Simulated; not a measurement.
## Run report: Hg3Pt, single-point calculation

The run: single-point calculation of Hg3Pt (Pm-3m, 4 atoms in the cell). Method and program: DFT PBE, scalar-relativistic, plane waves, PAW, no spin polarisation.

The structure derives from a Materials Project entry. It belongs to a series of runs on one base structure; here: input drawn at random. Figures and captions count atoms from 1; the log counts them from 0 in places.

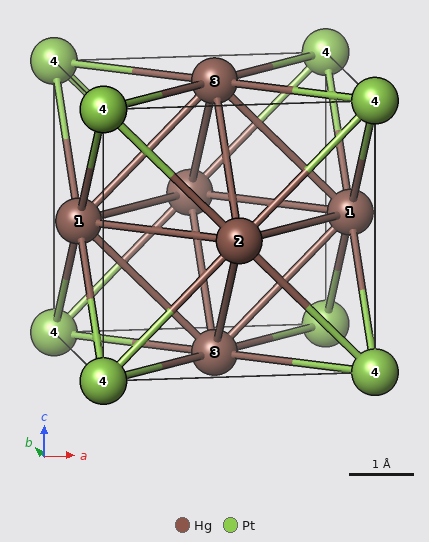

The input geometry (ball-and-stick view of the cell of the calculation, seen slightly off an axis; atoms are numbered from 1 in the order of the input). Near neighbours in the crystal (not all of them lie inside the picture): Hg has 8 Hg at 3.07 Å and 4 Pt at 3.07 Å; Pt has 12 Hg at 3.07 Å.

**Input**
```yaml
crystal:
  lattice:
    - [4.344221, 0.0, 0.0]
    - [0.0, 4.344221, 0.0]
    - [0.0, 0.0, 4.344221]
  atoms:
    - { symbol: Hg, position: [0.0, 0.5, 0.5] }
    - { symbol: Hg, position: [0.5, 0.0, 0.5] }
    - { symbol: Hg, position: [0.5, 0.5, 0.0] }
    - { symbol: Pt, position: [0.0, 0.0, 0.0] }
basis:
  ecutwfc: "27 Ry"
kpoints:
  mp_grid: { grid: [4, 4, 4] }
hamiltonian:
  xc: pbe
scf:
  occupations: { method: gaussian, width: 0.1 }
  mixing: { algorithm: anderson, ndim: 6, preconditioner: kerker }
  initial_density: { chi_scale: 0, normalization: atom }
  max_iter: 83
output:
  forces: true
  stress: true
  eigenvalues: true
```

Run on 1 thread of an x86-64 CPU, shared host.

Launched with:
```bash
dft run input.yaml --threads 1 --pin off --max-ram 1331MiB --backend cpu --events-out ev --progress --plain --runs-dir out
```

**What the program printed**
```
Warning: basis.ecutwfc = 367.353714320838 eV is below the records' recommended 420 eV, and the density's cutoff is lower with it unless basis.ecutrho_ratio is high enough to keep the records' density cutoff: compare with a run at a higher cutoff
Engine: dft, x86_64-unknown-linux-gnu
Pseudopotentials: kind: paw
Pseudopotential: Hg, paw, valence charge 20, recommended cutoff 420 eV (normal), Hg.paw
Pseudopotential: Pt, paw, valence charge 18, recommended cutoff 420 eV (normal), Pt.paw
Functional definition: PBE
  parameter kappa = 0.804
  parameter beta = 0.06672455060314922
  exchange = pbe_x(kappa = kappa, mu = beta*pi^2/3)
  correlation = pbe_c(beta = beta)
Crystal: 4 atoms, lattice volume = 81.985 Å³
Basis set: ecut = 367.353714320838 eV, 1357 PW (Γ), exchange–correlation on 60×60×60 points (8 copies of the dense FFT grid, shifted against one another)
Bands: 47, of which v1, the nominal top of the filled ones, is band 39 counted from 1 (38 counted from 0)
Symmetry: 48 space group operations
Space group: Pm-3m (ITA 221), of the structure as read, at distance tolerance 4.3e-5 Å
k-points: 10 of 64
Non-local potential: Hg, projectors of the file, l = 0: 3, l = 1: 2, l = 2: 2, l = 3: 1
Non-local potential: Pt, projectors of the file, l = 0: 3, l = 1: 2, l = 2: 2, l = 3: 1
PAW form: soft (Blöchl's): semilocal exchange-correlation on the pseudo side does not see the compensation charge
PAW one-centre angular grid: Hg, 590 points (default); XC on 64 Gauss nodes
PAW one-centre angular grid: Pt, 590 points (default); XC on 64 Gauss nodes
Initial density: superposition of atomic densities (neutral atoms: chi_scale 0, normalization atom)
Initial wavefunctions: pseudopotential atomic-orbital guess
Functional: x = pbe(κ = 0.804, μ = 0.2195149727645171), c = pbe(β = 0.06672455060314922)
SCF iter   1: F=—  HF=-53963.146151 eV  |F-HF|=—  |Δ(HF+E_count)|=         —  Δρ=3.84e-2  dr2=2.27e0  ethr=3.10e-3  ⟨swp⟩=5.5  Hψ=1537  notcnv=0  defer=3
SCF iter   2: F=—  HF=-53962.785261 eV  |F-HF|=—  |Δ(HF+E_count)|=   3.61e-1  Δρ=2.27e-2  dr2=7.75e-1  ethr=2.91e-3  ⟨swp⟩=1.9  Hψ=580  notcnv=0  defer=20  κ⁻¹=1.0e0(r=1)
SCF iter   3: F=—  HF=-53962.577704 eV  |F-HF|=—  |Δ(HF+E_count)|=   2.08e-1  Δρ=8.58e-3  dr2=7.43e-2  ethr=9.94e-4  ⟨swp⟩=2.1  Hψ=713  notcnv=0  defer=22  κ⁻¹=5.3e-3(r=2)
SCF iter   4: F=—  HF=-53962.572798 eV  |F-HF|=—  |Δ(HF+E_count)|=   4.91e-3  Δρ=3.67e-3  dr2=1.19e-2  ethr=9.53e-5  ⟨swp⟩=1.8  Hψ=741  notcnv=0  defer=22  κ⁻¹=5.4e-4(r=3)
SCF iter   5: F=—  HF=-53962.571604 eV  |F-HF|=—  |Δ(HF+E_count)|=   1.19e-3  Δρ=1.05e-3  dr2=1.07e-3  ethr=1.53e-5  ⟨swp⟩=2.2  Hψ=684  notcnv=0  defer=22  κ⁻¹=8.8e-6(r=4)
SCF iter   6: F=—  HF=-53962.571826 eV  |F-HF|=—  |Δ(HF+E_count)|=   2.22e-4  Δρ=6.55e-4  dr2=3.14e-4  ethr=1.37e-6  ⟨swp⟩=2.0  Hψ=840  notcnv=0  defer=22  κ⁻¹=5.5e-7(r=5)
SCF iter   7: F=—  HF=-53962.571722 eV  |F-HF|=—  |Δ(HF+E_count)|=   1.03e-4  Δρ=2.59e-4  dr2=5.22e-5  ethr=4.02e-7  ⟨swp⟩=2.0  Hψ=668  notcnv=0  defer=22  κ⁻¹=1.0e-5(r=5)
SCF iter   8: F=—  HF=-53962.571809 eV  |F-HF|=—  |Δ(HF+E_count)|=   8.63e-5  Δρ=8.80e-5  dr2=2.44e-6  ethr=6.70e-8  ⟨swp⟩=2.0  Hψ=840  notcnv=0  defer=22  κ⁻¹=1.8e-4(r=5)
SCF iter   9: F=—  HF=-53962.571809 eV  |F-HF|=—  |Δ(HF+E_count)|=   8.75e-8  Δρ=3.87e-5  dr2=3.27e-7  ethr=3.13e-9  ⟨swp⟩=2.1  Hψ=841  notcnv=0  defer=22  κ⁻¹=6.0e-5(r=5)
SCF iter  10: F=—  HF=-53962.571808 eV  |F-HF|=—  |Δ(HF+E_count)|=   3.54e-7  Δρ=1.54e-5  dr2=9.22e-8  ethr=1.28e-10  ⟨swp⟩=9.4  Hψ=1893  notcnv=0  κ⁻¹=2.0e-5(r=5)
SCF iter  11: F=-53962.571808 eV  HF=-53962.571808 eV  |F-HF|=5.07e-9  |Δ(HF+E_count)|=   2.61e-7  Δρ=5.37e-6  dr2=1.74e-8  ethr=1.18e-10  ⟨swp⟩=4.5  Hψ=1532  notcnv=0
SCF 1 converged in 11 iterations: F = -53962.571808 eV  dr2 = 1.74e-8
  greatest PAW one-centre occupation: 1.000 electrons in one spin orbital (limit 2), on the Hg atom at site 1 (counted from 0), in its partial waves of l = 0
```

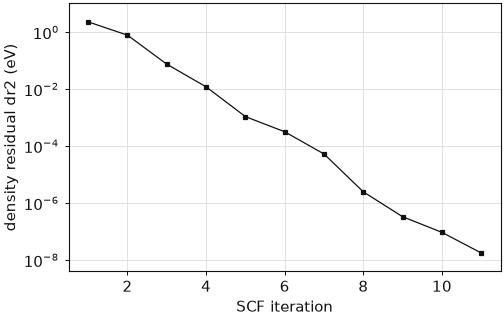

Convergence of the self-consistent field: density residual dr2 against the SCF iteration. The residual falls at every step.

```
SCF converged after 11 iterations
Stability not checked: this state was not tested for a lower state beside it, because the mixer in use, unlike msr1, does not test its closes by its own steps (another_mixer; see scf.mixing.algorithm and scf.lower_state_search)
Free energy (F): -53962.571808 eV
Harris-Foulkes:  -53962.571808 eV  (|F-HF|=5.07e-9)
Internal energy: -53962.553959 eV  (E = F + TS)
E sigma→0 (E₀):  -53962.562884 eV
Entropy (-TS):   -0.017850 eV (-4.462 meV/atom)
Fermi energy:    17.438487 eV
--- Per-component energies (eV) ---
  E_band       = -1250.322595
  E_kinetic    = 2447.454196
  E_local      = -8684.583147  (includes V_loc(G=0)·N_el)
  E_nonlocal   = 418.316283
  E_hartree    = 3633.711118
  E_xc         = -922.551724
  E_vxc        = -1089.178137  (∫ρ·V_xc dr)
  E_paw        = -39286.153916  (= ΣΔE_a)
  E_vpaw       = -1609.762373  (= ΣTr[D̂ρ^β])
  E_aug_tail   = 0.003386  (compensation charges beyond the density's cutoff)
  E_ewald      = -11568.750155
  E_smearing   = -0.017850  (= −TS)
  E_closure    = 0.000000  (closes the sum)
  Σ components = -53962.571808   (vs F -53962.571808, Δ=0.00e0)
--- Forces (eV/Å), atoms counted from 1 ---
  atom   1  Hg     0.00000000     0.00000000    -0.00000000
  atom   2  Hg     0.00000000    -0.00000000     0.00000000
  atom   3  Hg     0.00000000    -0.00000000     0.00000000
  atom   4  Pt    -0.00000000     0.00000000     0.00000000
  max |Σ_I F_I| component: 3.11e-28 eV/Å
--- Stress (GPa, compression-positive) ---
       -0.811594      -0.000000       0.000000
       -0.000000      -0.811594       0.000000
        0.000000       0.000000      -0.811594
  P = ⅓ Tr σ = -0.8116 GPa (-8.116 kbar)
--- Band table (eV; the first three rows and the last of 10) ---
  k-point 0: bands = ["-97.7931", "-97.7905", "-97.7905", "-80.0958", "-46.2861", "-46.2861", "-46.2861", "-46.2182", "-46.2182", "-46.2182", "-46.2152", "-46.2152", "-46.2152", "-34.3610", "-34.3610", "-34.3610", "7.5751", "8.7137", "8.9788", "8.9788", "8.9788", "9.2324", "9.2324", "10.3643", "10.3643", "10.3643", "10.9011", "10.9011", "11.3895", "11.5451", "11.5451", "11.5451", "15.0384", "15.0384", "15.8782", "15.8782", "15.8782", "17.2647", "17.2647", "17.2647", "19.4657", "19.4657", "20.5985", "24.9149", "24.9149", "24.9149", "25.5495"]
  k-point 1: bands = ["-97.7927", "-97.7908", "-97.7905", "-80.0958", "-46.2841", "-46.2841", "-46.2822", "-46.2192", "-46.2192", "-46.2192", "-46.2183", "-46.2162", "-46.2162", "-34.3614", "-34.3610", "-34.3610", "8.1341", "8.9887", "9.0783", "9.2284", "9.2284", "9.3629", "9.5285", "10.2481", "10.4028", "10.4028", "10.6874", "10.9151", "11.0404", "11.0404", "11.1827", "11.5455", "13.4471", "15.0305", "15.1971", "15.1971", "15.7099", "15.8519", "18.7603", "18.7603", "18.8715", "20.0916", "23.8093", "23.9332", "23.9332", "24.3955", "24.5868"]
  k-point 2: bands = ["-97.7922", "-97.7913", "-97.7905", "-80.0957", "-46.2819", "-46.2819", "-46.2778", "-46.2238", "-46.2209", "-46.2209", "-46.2184", "-46.2166", "-46.2166", "-34.3619", "-34.3611", "-34.3611", "8.9308", "9.2028", "9.3678", "9.7807", "9.7974", "9.7974", "9.9868", "10.0753", "10.0753", "10.1068", "10.6230", "10.6230", "10.7558", "10.8099", "10.8587", "10.9894", "11.5459", "14.7979", "14.7979", "15.0212", "15.4494", "15.8263", "18.3279", "20.0290", "21.2868", "21.2868", "21.4132", "21.4132", "23.4174", "24.3845", "28.7075"]
  k-point 9: bands = ["-97.7913", "-97.7913", "-97.7913", "-80.0958", "-46.3157", "-46.2588", "-46.2588", "-46.2400", "-46.2400", "-46.2400", "-46.2022", "-46.2022", "-46.2022", "-34.3615", "-34.3615", "-34.3615", "8.8375", "8.8375", "8.8375", "8.9079", "9.8567", "9.8567", "9.8567", "10.3423", "10.3423", "10.3423", "10.6483", "10.6483", "11.3888", "11.3888", "11.3888", "14.1733", "14.1733", "14.1733", "15.0790", "15.7944", "15.7944", "15.8785", "15.8785", "15.8785", "17.8950", "17.8950", "17.8950", "18.3558", "29.8873", "30.1338", "30.1338"]
```

**Summary**

```csv
quantity,value
outcome,converged
space group (tolerance 0.01 Å),Pm-3m (221)
electrons treated,78
free energy,−53962.5718 eV
Fermi energy,17.438 eV
gap on the k-point mesh,none (metallic)
pressure,−0.81 GPa
largest force (length of the vector),under 0.001 eV/Å
wall time,5.3 s
peak memory,0.32 GiB
```

**Remarks**

Warnings of the run: the cutoff is below the recommended one. Spin–orbit coupling is left out, which matters for Hg and Pt.
